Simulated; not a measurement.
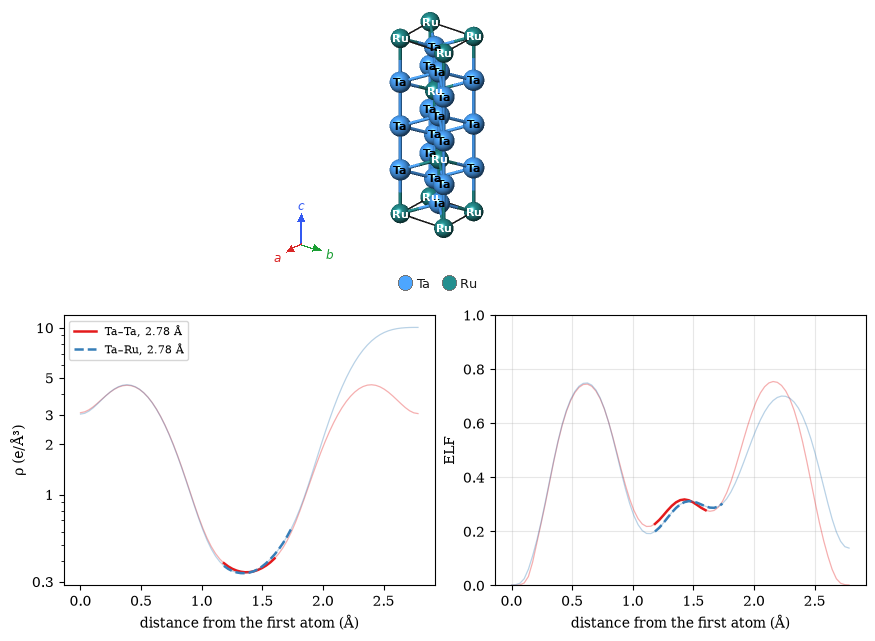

Figure 1: Ta$_{3}$Ru. Valence charge density (pseudo) and electron localisation function along straight lines between neighbouring atoms. Thin, pale parts lie inside the atomic spheres. The structure is drawn too.

Space group Fm-3m; a structure from a database of computed crystals, not necessarily the ambient phase; computed without spin polarisation.

Computed with an electronic-structure code, DFT r2SCAN, scalar-relativistic, plane waves, PAW.

The density is the valence pseudo-density of a PAW calculation; it isn't the true density close to the nuclei.

Q: Compare the contacts.

A: Ta–Ta (2.78 Å): ρ at the midpoint is about 0.34 e/Å³; the ELF is about 0.30 at the midpoint.
Ta–Ru (2.78 Å): ρ at the midpoint is about 0.34 e/Å³; the ELF is about 0.30 at the midpoint.

Run time: the r2SCAN single point behind this (12 atoms in its input) took 89 s on 2 threads of Intel Xeon Platinum 8375C (Ice Lake), with a peak memory of 1.9 GiB. The host was shared with other jobs. The program was a development build.
